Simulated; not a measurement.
## Run report: LaPt2B2C, single-point calculation

LaPt2B2C (I4/mmm, 6 atoms in the cell), computed with DFT PBEsol, scalar-relativistic, plane waves, PAW, no spin polarisation.

The structure derives from a Materials Project entry. Figures and captions count atoms from 1; the log counts them from 0 in places.

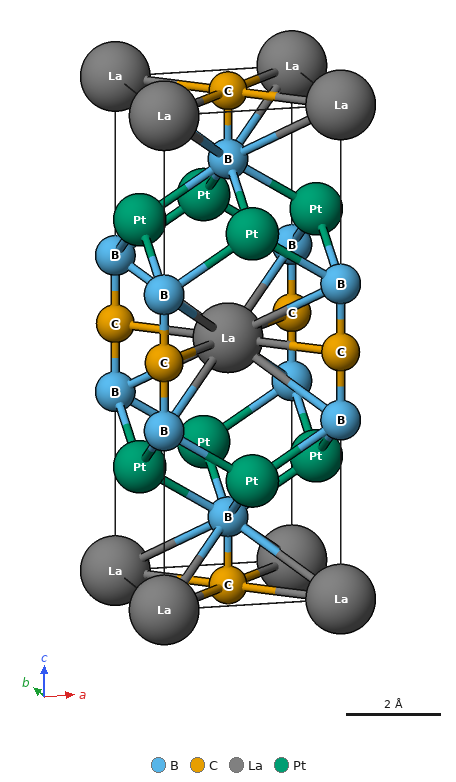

Figure 1. The structure (ball-and-stick view of the cell 2 times as large as that of the calculation, set on its symmetry axes, seen slightly off an axis). An atom can appear more than once, as a periodic image.

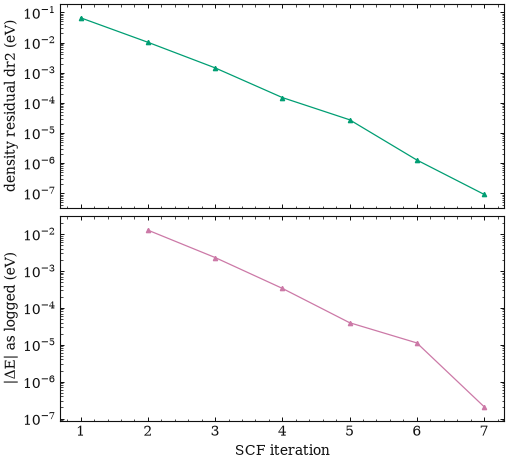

Figure 2. Convergence of the self-consistent field: density residual dr2 and size of the energy change against the SCF iteration. The residual falls at every step.

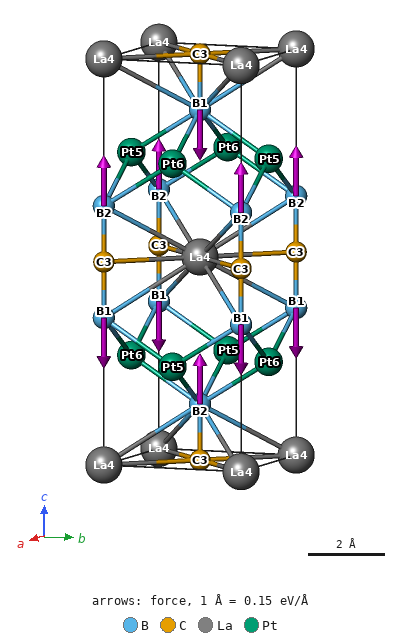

Figure 3. Forces on the atoms as pink arrows (ball-and-stick view of the cell 2 times as large as that of the calculation, set on its symmetry axes, seen slightly off an axis; atoms are numbered from 1 in the order of the input). The largest act on B1, B2 (0.20 eV/Å). The geometry is not a stationary point of this energy.

The input that produced these results follows, with the program's output.

### The input
```yaml
crystal:
  lattice:
    - [-1.9558767, 1.9558767, 5.41182273]
    - [1.9558767, -1.9558767, 5.41182273]
    - [1.9558767, 1.9558767, -5.41182273]
  atoms:
    - { symbol: B, position: [0.362185, 0.362185, 0.0] }
    - { symbol: B, position: [0.637815, 0.637815, 0.0] }
    - { symbol: C, position: [0.5, 0.5, 0.0] }
    - { symbol: La, position: [0.0, 0.0, 0.0] }
    - { symbol: Pt, position: [0.75, 0.25, 0.5] }
    - { symbol: Pt, position: [0.25, 0.75, 0.5] }
basis:
  ecutwfc: 420
kpoints:
  mp_grid: { grid: [6, 6, 6] }
hamiltonian:
  xc: pbesol
scf:
  occupations: { method: gaussian, width: 0.1 }
output:
  forces: true
  stress: true
  eigenvalues: true
```

Launch command:
```bash
dft run input.yaml --threads 8 --pin off --max-ram 14336MiB --backend cpu --events-out ev --progress --plain --runs-dir out
```

### What the program printed
```
basis.fft_grid_basis auto: the FFT boxes are laid along the combinations [[1, 0, 1], [0, 1, 1], [0, 0, 1]] of the cell's own vectors, 3.912, 3.912 and 6.078 Å long. The dense box has 27×27×45 points. Along the cell's own vectors, as sized, it would have 45×45×45, 2.78 times as many. Of the 16 symmetry operations that the crystal satisfies within crystal.symmetry.tolerance (time reversal apart; of a slab, those that keep its plane) the dense box along the cell's own vectors carries 16, and the one as laid loses 12 of those. basis.fft_grid_basis: typed keeps the cell's own vectors: state it where this run's energies or levels are differenced outside the engine with another run's, or held beside a run that keeps those vectors.
Engine: dft, aarch64-unknown-linux-gnu
Pseudopotentials: kind: paw
Pseudopotential: B, paw, valence charge 3, recommended cutoff 420 eV (normal), B.paw
Pseudopotential: C, paw, valence charge 4, recommended cutoff 420 eV (normal), C.paw
Pseudopotential: La, paw, valence charge 11, recommended cutoff 420 eV (normal), La.paw
Pseudopotential: Pt, paw, valence charge 18, recommended cutoff 420 eV (normal), Pt.paw
Functional definition: PBEsol
  exchange = pbesol_x
  correlation = pbesol_c
Crystal: 6 atoms, lattice volume = 82.811 Å³
Basis set: ecut = 420 eV, 1631 PW (Γ), FFT grids on a1+a3, a2+a3, a3, exchange–correlation on 54×54×90 points (8 copies of the dense FFT grid, shifted against one another)
Bands: 35, of which v1, the nominal top of the filled ones, is band 29 counted from 1 (28 counted from 0)
Symmetry: 16 space group operations
Space group: I4/mmm (ITA 139), of the structure as read, at distance tolerance 4.4e-5 Å
k-points: 30 of 216
Non-local potential: B, projectors of the file, l = 0: 2, l = 1: 2, l = 2: 1
Non-local potential: C, projectors of the file, l = 0: 2, l = 1: 2, l = 2: 1
Non-local potential: La, projectors of the file, l = 0: 3, l = 1: 2, l = 2: 2, l = 3: 3
Non-local potential: Pt, projectors of the file, l = 0: 3, l = 1: 2, l = 2: 2, l = 3: 1
PAW form: soft (Blöchl's): semilocal exchange-correlation on the pseudo side does not see the compensation charge
PAW frozen core: B, regenerated for the run's functional, and the local potential with it (the file was generated under x = pbe(κ = 0.804, μ = 0.2195149727645171), c = pbe(β = 0.06672455060314922))
PAW frozen core: C, regenerated for the run's functional, and the local potential with it (the file was generated under x = pbe(κ = 0.804, μ = 0.2195149727645171), c = pbe(β = 0.06672455060314922))
PAW frozen core: La, regenerated for the run's functional, and the local potential with it (the file was generated under x = pbe(κ = 0.804, μ = 0.2195149727645171), c = pbe(β = 0.06672455060314922))
PAW frozen core: Pt, regenerated for the run's functional, and the local potential with it (the file was generated under x = pbe(κ = 0.804, μ = 0.2195149727645171), c = pbe(β = 0.06672455060314922))
PAW one-centre angular grid: B, 110 points (default); XC on 64 Gauss nodes
PAW one-centre angular grid: C, 110 points (default); XC on 64 Gauss nodes
PAW one-centre angular grid: La, 590 points (default); XC on 64 Gauss nodes
PAW one-centre angular grid: Pt, 590 points (default); XC on 64 Gauss nodes
Initial density: superposition of atomic densities (neutral atoms: chi_scale 0, normalization atom), corrected by the library's trained network
Initial wavefunctions: pseudopotential atomic-orbital guess
Functional: x = pbesol(κ = 0.804, μ = 0.12345679012345678), c = pbesol(β = 0.046)
SCF iter   1: F=—  HF=-31484.834457 eV  |F-HF|=—  |Δ(HF+E_count)|=         —  Δρ=6.78e-3  dr2=6.61e-2  ethr=1.77e-3  ⟨swp⟩=4.7  Hψ=3920  notcnv=0
preconditioner: auto → Kerker (q_TF=auto, 2.564 Å⁻¹)  [metal: Δε(μ)=0.018 eV  Ē_g=8.472 eV  σ=0.100 eV  W_gap=0.10  n_scr=32 (ndim 8)  ℏωp=25.5 eV  f_vac=0.000  D(μ)=3.30/eV (n_scr^D=32)]
SCF iter   2: F=—  HF=-31484.821734 eV  |F-HF|=—  |Δ(HF+E_count)|=   1.27e-2  Δρ=2.82e-3  dr2=1.02e-2  ethr=1.16e-4  ⟨swp⟩=2.0  Hψ=2224  notcnv=0  defer=38
SCF iter   3: F=—  HF=-31484.819438 eV  |F-HF|=—  |Δ(HF+E_count)|=   2.30e-3  Δρ=9.65e-4  dr2=1.44e-3  ethr=1.79e-5  ⟨swp⟩=2.1  Hψ=1528  notcnv=0  defer=38
SCF iter   4: F=—  HF=-31484.819102 eV  |F-HF|=—  |Δ(HF+E_count)|=   3.36e-4  Δρ=3.10e-4  dr2=1.49e-4  ethr=2.53e-6  ⟨swp⟩=2.0  Hψ=1648  notcnv=0  defer=38
SCF iter   5: F=—  HF=-31484.819063 eV  |F-HF|=—  |Δ(HF+E_count)|=   3.95e-5  Δρ=1.24e-4  dr2=2.73e-5  ethr=2.61e-7  ⟨swp⟩=2.2  Hψ=1661  notcnv=0  defer=38
SCF iter   6: F=—  HF=-31484.819051 eV  |F-HF|=—  |Δ(HF+E_count)|=   1.12e-5  Δρ=2.57e-5  dr2=1.26e-6  ethr=4.78e-8  ⟨swp⟩=2.3  Hψ=1497  notcnv=0  defer=33
SCF iter   7: F=-31484.819051 eV  HF=-31484.819051 eV  |F-HF|=5.02e-8  |Δ(HF+E_count)|=   2.10e-7  Δρ=7.05e-6  dr2=9.13e-8  ethr=1.75e-10  ⟨swp⟩=9.4  Hψ=5518  notcnv=0
SCF 1 converged in 7 iterations: F = -31484.819051 eV  dr2 = 9.13e-8
  greatest PAW one-centre occupation: 1.000 electrons in one spin orbital (limit 2), on the Pt atom at site 5 (counted from 0), in its partial waves of l = 0
SCF converged after 7 iterations
Free energy (F): -31484.819051 eV
Harris-Foulkes:  -31484.819051 eV  (|F-HF|=5.02e-8)
Internal energy: -31484.802525 eV  (E = F + TS)
E sigma→0 (E₀):  -31484.810788 eV
Entropy (-TS):   -0.016526 eV (-2.754 meV/atom)
Fermi energy:    16.186853 eV
--- Per-component energies (eV) ---
  E_band       = -440.569878
  E_kinetic    = 1649.813778
  E_local      = -5098.037597  (includes V_loc(G=0)·N_el)
  E_nonlocal   = 550.575806
  E_hartree    = 2002.357323
  E_xc         = -771.176712
  E_vxc        = -888.269686  (∫ρ·V_xc dr)
  E_paw        = -24207.299208  (= ΣΔE_a)
  E_vpaw       = -659.351492  (= ΣTr[D̂ρ^β])
  E_aug_tail   = 0.000389  (compensation charges beyond the density's cutoff)
  E_ewald      = -5611.830297
  E_core_change = 0.793994  (= ΣΔE_core)
  E_smearing   = -0.016526  (= −TS)
  E_closure    = 0.000000  (closes the sum)
  Σ components = -31484.819051   (vs F -31484.819051, Δ=0.00e0)
--- Forces (eV/Å), atoms counted from 1 ---
  atom   1  B      0.00000000    -0.00000000    -0.20433765
  atom   2  B      0.00000000     0.00000000     0.20433765
  atom   3  C      0.00000000     0.00000000     0.00000000
  atom   4  La     0.00000000     0.00000000     0.00000000
  atom   5  Pt     0.00000000     0.00000000     0.00000000
  atom   6  Pt     0.00000000     0.00000000     0.00000000
  max |Σ_I F_I| component: 2.78e-17 eV/Å
--- Stress (GPa, compression-positive) ---
       -8.134015       0.000000       0.000000
        0.000000      -8.134015      -0.000000
        0.000000       0.000000      -6.926391
  P = ⅓ Tr σ = -7.7315 GPa (-77.315 kbar)
--- Band table (eV; the first three rows and the last of 30) ---
  k-point 0: bands = ["-83.0410", "-83.0177", "-37.3801", "-37.3801", "-37.1458", "-37.1458", "-37.1318", "-37.0812", "-16.1678", "-0.0652", "0.2225", "0.2225", "3.1604", "6.4789", "7.0206", "9.5968", "9.9489", "10.3638", "10.3638", "12.0525", "12.8360", "12.8360", "13.0680", "14.5146", "14.5784", "14.5784", "14.9911", "14.9911", "15.5638", "15.9758", "16.4779", "18.5021", "18.6259", "18.6546", "18.7821"]
  k-point 1: bands = ["-83.0381", "-83.0206", "-37.3872", "-37.3167", "-37.2123", "-37.1403", "-37.1254", "-37.0875", "-16.1428", "-0.1483", "-0.0163", "0.0795", "3.8178", "7.0507", "7.1066", "9.7700", "9.7861", "10.5293", "10.7769", "11.8506", "11.9797", "12.3346", "13.0406", "13.6548", "13.7559", "13.7861", "14.3721", "15.0390", "16.4542", "16.4628", "16.9128", "18.6094", "18.6299", "18.6691", "18.6972"]
  k-point 2: bands = ["-83.0322", "-83.0264", "-37.4015", "-37.3437", "-37.1885", "-37.1292", "-37.1126", "-37.1000", "-16.0937", "-0.4050", "-0.1925", "0.0722", "3.9372", "7.2062", "8.2620", "9.6918", "9.8496", "10.7281", "11.4064", "11.6249", "11.6456", "11.9790", "12.0736", "13.1805", "13.6882", "14.2353", "14.2557", "14.3091", "15.2461", "16.5830", "18.1461", "18.2718", "18.4215", "18.6020", "18.6935"]
  k-point 29: bands = ["-83.0410", "-83.0177", "-37.3801", "-37.3801", "-37.1458", "-37.1458", "-37.1319", "-37.0812", "-16.1648", "-0.2172", "0.2345", "0.2345", "3.4476", "5.7977", "8.1182", "9.1446", "9.9539", "10.2811", "10.2811", "12.1700", "12.1700", "12.5167", "13.2694", "13.9122", "14.4904", "14.4904", "14.5148", "15.9758", "17.0345", "17.4207", "17.4207", "18.1498", "18.6451", "18.6685", "18.9753"]
```

### Results in brief

- outcome: converged
- space group (tolerance 0.01 Å): I4/mmm (139)
- electrons treated: 57
- free energy: −31484.8191 eV
- Fermi energy: 16.187 eV
- gap on the k-point mesh: none (metallic)
- pressure: −7.73 GPa
- largest force (length of the vector): 0.204 eV/Å
- hardware: 8 threads of Arm Neoverse V2, 24 GiB of memory available, shared host
- wall time: 0.85 s (CPU time 5.1 s)
- peak memory: 0.53 GiB

### Notes

Spin–orbit coupling is left out, which matters for Pt. The cell is under a tension of 7.7 GPa at this level, so it is not at its equilibrium volume.
